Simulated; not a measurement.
# MgO (P6_3mc): the cell at rest

Task: relax MgO (P6_3mc) tightly.

Method: DFT PBEsol, scalar-relativistic, plane waves, PAW; PAW set soft_1.

## (1) Set-up

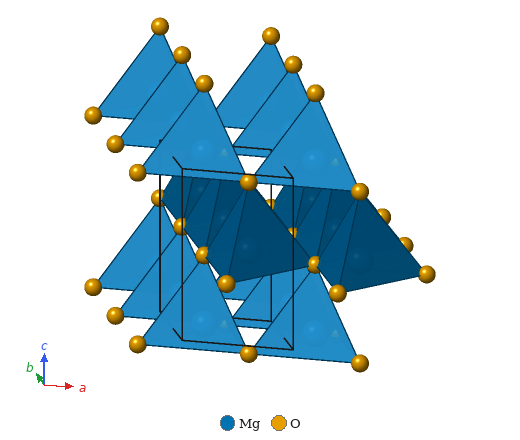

Start, viewed slightly off an axis; magnesium blue, oxygen orange. 2×3×1 cells are drawn. Some periodic images of atoms are drawn too.

## (2) A coarse first look

First a cheap look: the gap decides the mesh and the occupations, the pressure tells how far the cell has to move.

Input file input.yaml:

```yaml
crystal:
  lattice:
    - [3.3077869865, 0.0, 0.0]
    - [-1.6538934933, 2.8646275606, 0.0]
    - [0.0, 0.0, 4.98288167]
  atoms:
    - { symbol: Mg, position: [0.33333333, 0.66666667, 0.00215974] }
    - { symbol: Mg, position: [0.66666667, 0.33333333, 0.50215974] }
    - { symbol: O, position: [0.33333333, 0.66666667, 0.40244026] }
    - { symbol: O, position: [0.66666667, 0.33333333, 0.90244026] }
kpoints:
  mp_grid: { grid: [6, 6, 4] }
hamiltonian:
  xc: pbesol
  pseudopotentials: { kind: paw, paw: { folder: soft_1 }, xc_functional: pbe }
scf:
  occupations: { method: gaussian, width: 0.1 }
output:
  forces: true
  stress: true
  eigenvalues: true
```

The run is started by

```sh
$ dft run input.yaml --threads 4 --pin off --max-ram 16384MiB --backend cpu --events-out ev --progress --plain --runs-dir out
```

Numbers of over 12 decimals in the logs are rounded to 6 here.

The log of the run:

```text
Engine: dft, aarch64-unknown-linux-gnu
Pseudopotentials: kind: paw
Pseudopotential: Mg, paw, valence charge 10, recommended cutoff 420 eV (normal), soft_1/Mg.paw
Pseudopotential: O, paw, valence charge 6, recommended cutoff 420 eV (normal), soft_1/O.paw
Functional definition: PBEsol
  exchange = pbesol_x
  correlation = pbesol_c
Crystal: 4 atoms, lattice volume = 47.216 Å³
[...]
--- Band table (eV; the first three rows and the last of 21) ---
  k-point 0: bands = [... 12 lower, 4.0983, 4.4399, 4.4399, 4.8871, 8.2356, 13.2966, 15.0996, 18.8554]
  k-point 1: bands = [... 12 lower, 4.1465, 4.1465, 4.3879, 4.3879, 9.1386, 12.3571, 16.1009, 18.9070]
  k-point 2: bands = [... 12 lower, 4.2658, 4.2658, 4.2658, 4.2658, 10.7640, 10.7640, 17.9793, 17.9793]
  k-point 20: bands = [... 12 lower, 2.7455, 2.7455, 4.4985, 4.4985, 13.2024, 13.2024, 14.6868, 14.6868]
[key lines of the parts left out:]
SCF converged after 8 iterations
Free energy (F): -4951.281738 eV
Fermi energy:    6.561353 eV
P = ⅓ Tr σ = 0.3690 GPa (3.690 kbar)
```

Wall time 1.2 s (4 threads of Arm Neoverse V1, shared host); peak memory 0.29 GiB; 2.6 s of CPU time.

A gap read on the k-mesh alone can miss the band edges.

This step gave:

```
pressure           : 0.3690 GPa
gap on the k-mesh  : 3.348 eV
volume per atom    : 11.80 Å³
direct gap on mesh : 3.348 eV
```

The coarse mesh shows a gap of 3.35 eV and a pressure of 0.4 GPa.

## (3) Bringing the structure to rest

Harmonic phonons are second derivatives at a point where the forces vanish, and they are wanted at zero stress, so atoms and cell are relaxed first.

Changes to input.yaml since step 2:

```diff
@@ -11,3 +11,3 @@
 kpoints:
-  mp_grid: { grid: [6, 6, 4] }
+  mp_grid: { grid: [9, 9, 6] }
 hamiltonian:
@@ -16,3 +16,3 @@
 scf:
-  occupations: { method: gaussian, width: 0.1 }
+  occupations: { method: gaussian, width: 0.02 }
 output:
@@ -21 +21,6 @@
   eigenvalues: true
+relax:
+  adjacent_minimum: "off"
+  f_tol: 0.005
+  max_steps: 80
+  cell: { stress_tol: 0.05 }
```

The log of the run:

```text
[...]
Crystal: 4 atoms, lattice volume = 47.216 Å³
Basis set: ecut = 420 eV, 929 PW (Γ), exchange–correlation on 48×48×72 points (8 copies of the dense FFT grid, shifted against one another)
Bands: 20, of which v1, the nominal top of the filled ones, is band 16 counted from 1 (15 counted from 0)
Symmetry: 12 space group operations
[...]
k-points: 48 of 486 (time reversal used)
[...]
SCF iter   1: F=—  HF=-4951.592872 eV  |F-HF|=—  |Δ(HF+E_count)|=         —  Δρ=6.74e-2  dr2=1.65e0  ethr=3.10e-3  ⟨swp⟩=6.1  Hψ=4739  notcnv=0
[...]
SCF iter   8: F=-4951.282030 eV  HF=-4951.282030 eV  |F-HF|=2.17e-9  |Δ(HF+E_count)|=   9.74e-8  Δρ=3.46e-6  dr2=4.70e-9  ethr=3.13e-10  ⟨swp⟩=5.3  Hψ=4317  notcnv=0
SCF 1 converged in 8 iterations: F = -4951.282030 eV  dr2 = 4.70e-9
[...]
relax step   1: F+E_penalty+E_count = -4951.28202958 eV  Δ(F+E_penalty+E_count) = +0.000e0 eV  max|allowed force component| = 7.908e-3 eV/Å  Δτ_max = 0.0000 Å  P = +0.371 GPa  Ω = 47.216 Å³  (8 SCF iters, dr2 threshold 1.00e-7 eV, accepted)
Crystal: 4 atoms, lattice volume = 47.285 Å³
[...]
iter 1 solved again at ethr=4.12e-8 eV; its pass at ethr=3.10e-3 eV (dr2=1.32e-5 eV) is discarded
[...]
SCF iter   4: F=-4951.282038 eV  HF=-4951.282038 eV  |F-HF|=8.62e-9  |Δ(HF+E_count)|=   9.24e-8  Δρ=6.16e-6  dr2=1.85e-8  ethr=1.09e-9  ⟨swp⟩=4.4  Hψ=3544  notcnv=0
SCF 2 converged in 4 iterations: F = -4951.282038 eV  dr2 = 1.85e-8
[...]
relax step   2: F+E_penalty+E_count = -4951.28203778 eV  Δ(F+E_penalty+E_count) = -8.195e-6 eV  max|allowed force component| = 9.143e-3 eV/Å  Δτ_max = 0.0006 Å  P = +0.203 GPa  Ω = 47.285 Å³  energy of the carried Pulay correction = -1.345e-4 eV  (4 SCF iters, dr2 threshold 3.49e-7 eV, accepted)
Crystal: 4 atoms, lattice volume = 47.401 Å³
[...]
SCF iter   4: F=-4951.281939 eV  HF=-4951.281939 eV  |F-HF|=3.80e-8  |Δ(HF+E_count)|=   5.04e-8  Δρ=1.42e-5  dr2=8.97e-8  ethr=3.27e-10  ⟨swp⟩=4.0  Hψ=4032  notcnv=0
SCF 3 converged in 4 iterations: F = -4951.281939 eV  dr2 = 8.97e-8
relax step   3: F+E_penalty+E_count = -4951.28193926 eV  Δ(F+E_penalty+E_count) = +9.852e-5 eV  max|allowed force component| = 8.523e-3 eV/Å  Δτ_max = 0.0019 Å  P = -0.052 GPa  Ω = 47.401 Å³  energy of the carried Pulay correction = -3.598e-4 eV  (4 SCF iters, dr2 threshold 1.05e-7 eV, accepted)
[...]
relax step   4: F+E_penalty+E_count = -4951.28198219 eV  Δ(F+E_penalty+E_count) = -4.293e-5 eV  max|allowed force component| = 1.125e-3 eV/Å  Δτ_max = 0.0038 Å  P = -0.004 GPa  Ω = 47.418 Å³  energy of the carried Pulay correction = -3.943e-4 eV  (5 SCF iters, dr2 threshold 8.78e-9 eV, accepted)
[...]
SCF iter   6: F=-4951.282436 eV  HF=-4951.282436 eV  |F-HF|=2.73e-12  |Δ(HF+E_count)|=  1.21e-10  Δρ=9.74e-8  dr2=1.67e-12  ethr=1.00e-12  ⟨swp⟩=4.0  Hψ=3360  notcnv=0
SCF 5 converged in 6 iterations: F = -4951.282436 eV  dr2 = 1.67e-12
relax step   5: F+E_penalty+E_count = -4951.28243588 eV  Δ(F+E_penalty+E_count) = -4.537e-4 eV  max|allowed force component| = 1.169e-3 eV/Å  Δτ_max = 0.0000 Å  P = +0.014 GPa  Ω = 47.418 Å³  stress off target by 4.02e-2 GPa  SCF on the basis re-selected at this cell (its energy is not comparable with the rows above)  (6 SCF iters)
basis re-selected at this cell: Δ(F+E_penalty+E_count) = -4.537e-4 eV, ΔP = +0.017 GPa vs the last step (what re-selecting the basis moved, of the pressure what is left beyond the Pulay correction that the steps carried, after the strain that the cell walked since its last selection, with what the two solves' SCF thresholds leave and, on support functions, any second-order correction that the steps lacked; it is no m [...]
SCF converged after 6 iterations
Free energy (F): -4951.282436 eV
[...]
Internal energy: -4951.282436 eV  (E = F + TS)
E sigma→0 (E₀):  -4951.282436 eV
Fermi energy:    6.494670 eV
[...]
--- Forces (eV/Å), atoms counted from 1 ---
  atom   1  Mg     0.00000000    -0.00000000     0.00116904
  atom   2  Mg    -0.00000000     0.00000000     0.00116904
  atom   3  O      0.00000000    -0.00000000    -0.00116877
  atom   4  O     -0.00000000     0.00000000    -0.00116877
  max |Σ_I F_I| component: 5.23e-7 eV/Å
--- Stress (GPa, compression-positive) ---
        0.000336       0.000000      -0.000000
        0.000000       0.000336       0.000000
       -0.000000       0.000000       0.040248
  P = ⅓ Tr σ = 0.0136 GPa (0.136 kbar)
--- Band table (eV; the first three rows and the last of 48) ---
  k-point 0: bands = [... 12 lower, 4.0794, 4.4076, 4.4076, 4.8173, 8.1720, 13.2108, 14.9772, 18.8395]
  k-point 1: bands = [... 12 lower, 4.1006, 4.3847, 4.3847, 4.4190, 8.6179, 12.7179, 15.4937, 18.8541]
  k-point 2: bands = [... 12 lower, 4.1590, 4.1590, 4.3227, 4.3227, 9.5810, 11.7653, 16.5493, 18.9784]
  k-point 47: bands = [... 12 lower, 2.7107, 2.7107, 4.4401, 4.4401, 13.1455, 13.1455, 14.6065, 14.6065]
--- Relaxed structure (4 steps of the walk, 4 accepted, 1 SCFs on fresh bases) ---
  F+E_penalty+E_count = -4951.28243588 eV   max|allowed force component| = 1.169e-3 eV/Å   (the final SCF, on the basis selected at the relaxed cell)
  cell:  # Å, volume = 47.4184 Å³
    - [3.304786, 2.8841348352683266e-11, 1.0059009234050567e-18]
    - [-1.652393, 2.862029, -5.542574920071393e-19]
    - [1.5152986856604549e-18, 0, 5.013367]
  atoms:
    - { symbol: Mg, position: [0.333333, 0.666667, 0.00341369] }
    - { symbol: Mg, position: [0.666667, 0.333333, 0.503414] }
    - { symbol: O, position: [0.333333, 0.666667, 0.401186] }
    - { symbol: O, position: [0.666667, 0.333333, 0.901186] }
```

The job ended after 5.8 s (4 threads; peak memory 0.37 GiB; 21 s of CPU time).

Relaxation path:

```csv
step,energy less that of the first step (eV),largest force component (eV/Å),pressure (GPa),volume (Å³)
1,0.0000,0.0079,0.37,47.22
2,0.0000,0.0091,0.20,47.28
3,0.0001,0.0085,-0.05,47.40
4,0.0000,0.0011,0.00,47.42
5*,-0.0004,0.0012,0.01,47.42
```

Relaxation steps marked * repeat the geometry before them on a plane-wave basis chosen anew for their cell, so energy and pressure can jump there.

The run keeps the 12 symmetry operations that it works with, so distortions that break them were not tested.

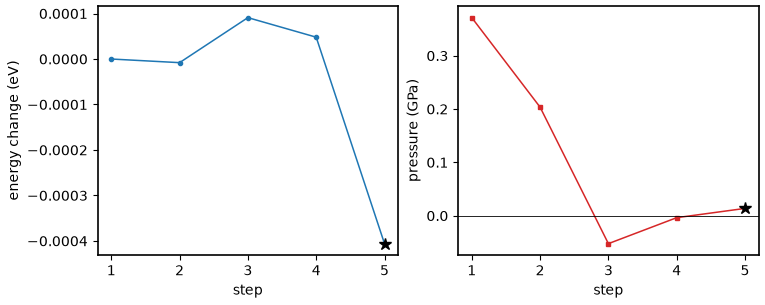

Energy and pressure along the relaxation. Stars mark steps on a basis chosen anew.

```csv
"conventional cell, symmetrised",before,after,change
a (Å),3.308,3.305,-0.1 %
b (Å),3.308,3.305,-0.1 %
c (Å),4.983,5.013,+0.6 %
volume (Å³/atom),11.80,11.85,+0.4 %
```

Final coordinates:

```xyz
4
Lattice="3.3048 0.0000 0.0000 -1.6524 2.8620 0.0000 0.0000 0.0000 5.0134" Properties=species:S:1:pos:R:3 pbc="T T T"
Mg    0.0000    1.9080    0.0171
Mg    1.6524    0.9540    2.5238
O     0.0000    1.9080    2.0113
O     1.6524    0.9540    4.5180
```

Numbers from this step:

```yaml
pressure: 0.01364 GPa
gap_on_the_k_mesh: 3.355 eV
volume_per_atom: 11.85 Å³
direct_gap_on_mesh: 3.355 eV
```

In this step the volume went from 11.80 to 11.85 Å³/atom.

## (4) Tight relaxation

Phonons need a cell at rest on their own settings, so the relaxation is repeated with tight tolerances on forces and stress on the k mesh and occupations of the first response run.

Input file input.yaml:

```yaml
crystal:
  lattice:
    - [3.3047862489, 0.0, 0.0]
    - [-1.6523931245, 2.8620288456, 0.0]
    - [0.0, 0.0, 5.0133672488]
  atoms:
    - { symbol: Mg, position: [0.3333333333, 0.6666666667, 0.0034136906] }
    - { symbol: Mg, position: [0.6666666667, 0.3333333333, 0.5034136906] }
    - { symbol: O, position: [0.3333333333, 0.6666666667, 0.4011863094] }
    - { symbol: O, position: [0.6666666667, 0.3333333333, 0.9011863094] }
kpoints:
  mp_grid: { grid: [9, 9, 6] }
hamiltonian:
  xc: pbesol
  pseudopotentials: { kind: paw, paw: { folder: soft_1 }, xc_functional: pbe }
scf:
  occupations: { method: fixed }
output:
  forces: true
  stress: true
  eigenvalues: true
  write_density: true
  write_potential: true
  elf: true
  volumetric_format: npy
relax:
  adjacent_minimum: "off"
  f_tol: 0.001
  max_steps: 60
  cell: { stress_tol: 0.01 }
```

The log of the run:

```text
[...]
Crystal: 4 atoms, lattice volume = 47.418 Å³
Basis set: ecut = 420 eV, 929 PW (Γ), exchange–correlation on 48×48×72 points (8 copies of the dense FFT grid, shifted against one another)
Bands: 20, of which v1, the nominal top of the filled ones, is band 16 counted from 1 (15 counted from 0)
[... 1 set-up line as in the run before ...]
[...]
k-points: 48 of 486 (time reversal used)
[...]
--- Relaxed structure (6 steps of the walk, 6 accepted, 2 SCFs on fresh bases) ---
[...]
cell:  # Å, volume = 47.4386 Å³
    - [3.303269, 2.8854267926191586e-11, 0]
    - [-1.651634, 2.860715, 0]
    - [0, 0, 5.020118]
  atoms:
    - { symbol: Mg, position: [0.333333, 0.666667, 0.00370982] }
    - { symbol: Mg, position: [0.666667, 0.333333, 0.503710] }
    - { symbol: O, position: [0.333333, 0.666667, 0.400890] }
    - { symbol: O, position: [0.666667, 0.333333, 0.900890] }
[key lines of the parts left out:]
SCF converged after 6 iterations
Free energy (F): -4951.282411 eV
Fermi energy:    4.806008 eV
P = ⅓ Tr σ = -0.0000 GPa (-0.000 kbar)
```

Elapsed: 9.6 s, on 4 threads; peak memory 0.37 GiB; 35 s of CPU time.

Step by step:

```csv
step,energy less that of the first step (eV),largest force component (eV/Å),pressure (GPa),volume (Å³)
1,0.0000,0.0012,0.01,47.42
2,0.0000,0.0015,0.01,47.42
3,0.0000,0.0011,0.00,47.43
4,0.0000,0.0006,-0.01,47.44
5,0.0000,0.0000,0.00,47.43
6*,0.0000,0.0000,0.00,47.43
7,0.0000,0.0000,0.00,47.44
8*,0.0000,0.0001,0.00,47.44
```

Relaxation steps marked * repeat the geometry before them on a plane-wave basis chosen anew for their cell, so energy and pressure can jump there.

Forces are held to the 12 operations that the run works with; a distortion that breaks them can't arise in this run.

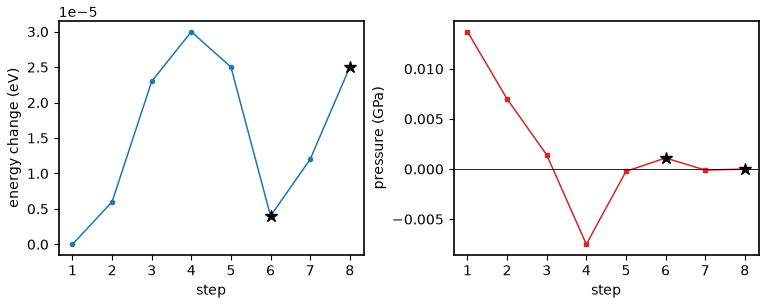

Energy and pressure along the relaxation. Stars mark steps on a basis chosen anew.

```csv
"conventional cell, symmetrised",before,after,change
a (Å),3.305,3.303,-0.0 %
b (Å),3.305,3.303,-0.0 %
c (Å),5.013,5.020,+0.1 %
volume (Å³/atom),11.85,11.86,+0.0 %
```

Final coordinates:

```xyz
4
Lattice="3.3033 0.0000 0.0000 -1.6516 2.8607 0.0000 0.0000 0.0000 5.0201" Properties=species:S:1:pos:R:3 pbc="T T T"
Mg    0.0000    1.9071    0.0186
Mg    1.6516    0.9536    2.5287
O     0.0000    1.9071    2.0125
O     1.6516    0.9536    4.5226
```

This step gave:

```yaml
pressure: -4.76e-6 GPa
gap_on_the_k_mesh: 3.360 eV
volume_per_atom: 11.86 Å³
direct_gap_on_mesh: 3.360 eV
```

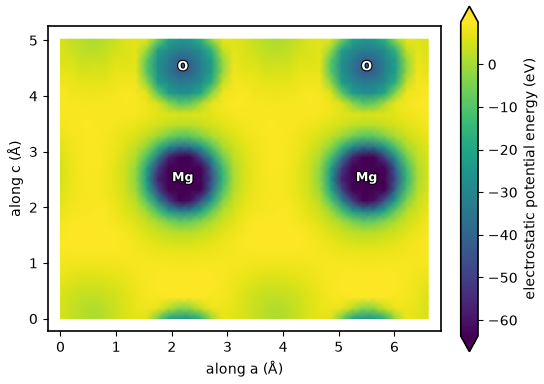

Electrostatic potential energy in the ac plane at fractional y = 0.333, with atoms of Mg and O within 0.2 Å of it. With pseudopotentials it is smooth inside the atoms' cores, unlike the true potential.

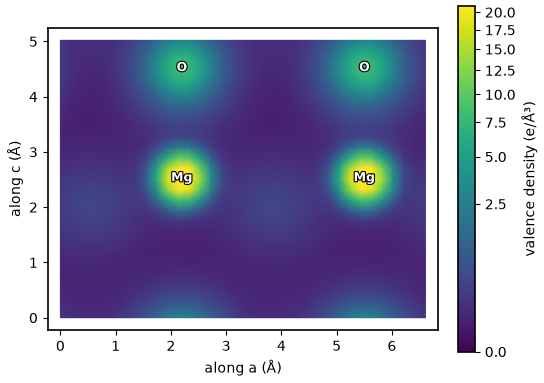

Valence density in the ac plane at fractional y = 0.333, with atoms of Mg and O within 0.2 Å of it. It is the smooth field of the valence electrons, not physical close to the nuclei. The colour scale is stretched toward low values.

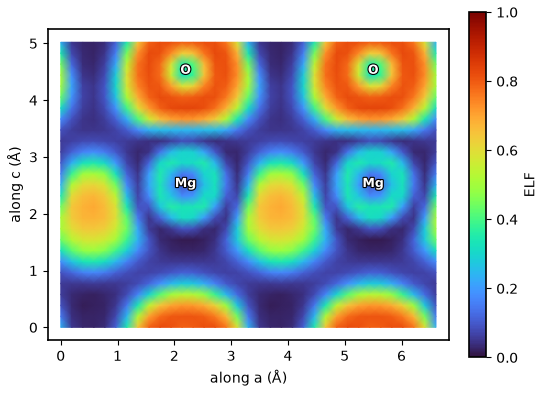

ELF in the ac plane at fractional y = 0.333, with atoms of Mg and O within 0.2 Å of it. It is the smooth field of the valence electrons, not physical close to the nuclei.

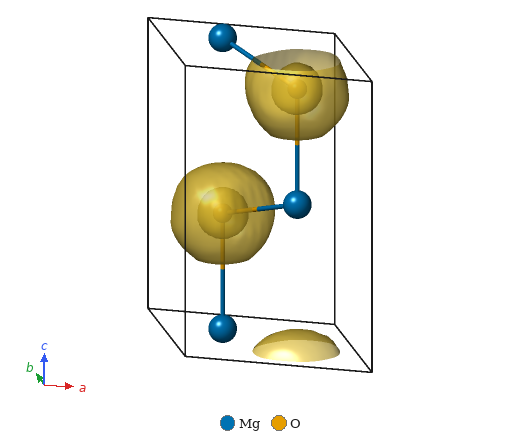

Surface of ELF = 0.75.

The largest force component left is 0.050 meV/Å and the pressure is 0.000 GPa, within the tolerances set. The cell now holds 11.86 Å³/atom.

## (5) Results

| Property | Result |
| --- | --- |
| space group after relaxation (within 0.01 Å) | P6_3mc |
| lattice constant a | 3.303 Å |
| lattice constant b | 3.303 Å |
| lattice constant c | 5.020 Å |
| volume per atom | 11.9 Å³ |
| gap on the k-mesh | 3.36 eV |

What this shows: The largest force component left is 0.050 meV/Å and the pressure is 0.000 GPa, within the tolerances set. The cell now holds 11.86 Å³/atom. The relaxation keeps the symmetry of its start, so it says nothing on stability against lower symmetry. The PAW files were made for PBE and serve the other functionals too.

[Logs are printed without paths, hosts, clocks, repeated set-up lines and the standing remarks that a program may print on its own settings, such as how far it seeks lower states.]

[Hosts, paths, dates, database ids (printed as entryN), source tags and the programs' standing remarks are cut or masked in the printed files.]
